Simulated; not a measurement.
```
CELL_PARAMETERS angstrom
5.08334 0.00000 0.00000
-2.54167 4.40230 0.00000
0.00000 0.00000 3.23330
ATOMIC_POSITIONS crystal
Sc 0.00000 0.00000 0.00000
Tl 0.33333 0.66667 0.50000
Tl 0.66667 0.33333 0.50000
```

Space group P6/mmm; computed without spin polarisation.

These are results of an electronic-structure code, DFT PBEsol, scalar-relativistic, plane waves, PAW, not measurements.

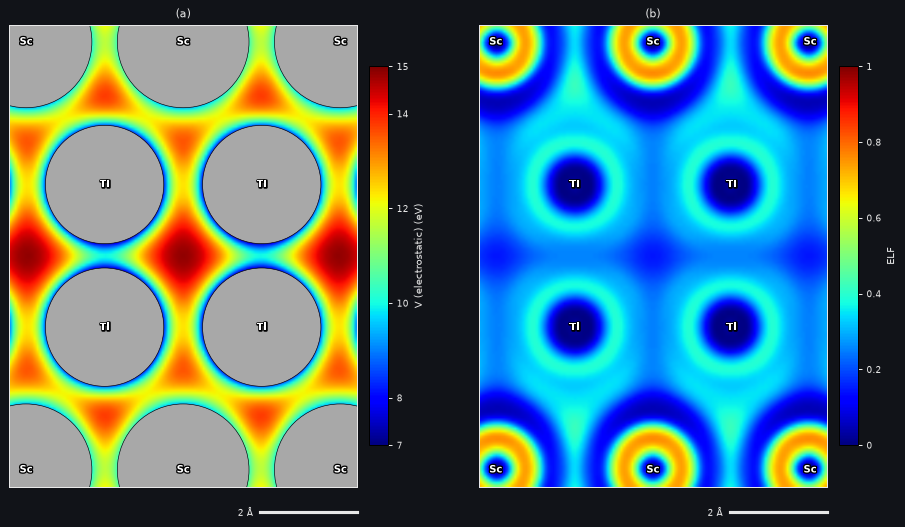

ScTl₂. (a) electrostatic potential energy of an electron; (b) electron localisation function on the (110) plane of the conventional cell. Grey discs cover the atomic cores in the potential map.

What does the map show?

Answer.
- The section cuts through Sc and Tl sites.
- Tl–Tl (2.93 Å): the ELF is about 0.25 at the midpoint (no localised pair shows between them).
- Sc–Sc (3.23 Å): the ELF is about 0.35 at the midpoint.
- Sc–Tl (3.35 Å): the ELF is about 0.30 at the midpoint; no shared electron pair shows on this line.
- Tl–Tl (3.23 Å): the ELF is about 0.25 at the midpoint: no shared electron pair shows on this line.
- The features right at Sc lie inside the PAW spheres, where the map follows smoothed inner orbitals and isn't to be read closely.
- Outside the cores the potential energy rises away from the atoms and is highest about 2.2 Å from the nearest atoms; its zero is arbitrary.

Does the calculation give a band gap?

Answer. It is gapless in this calculation (a metal or semimetal).

The PBEsol cell relaxation behind this (3 atoms in its input) took 45 s of wall time on one thread of Arm Neoverse V1, with a peak memory of 0.47 GiB. Command: `dft run input.yaml --threads 1 --pin off --max-ram 2560MiB --backend cpu --events-out ev --progress --plain --runs-dir out`. The host was shared, and the program was a development build.
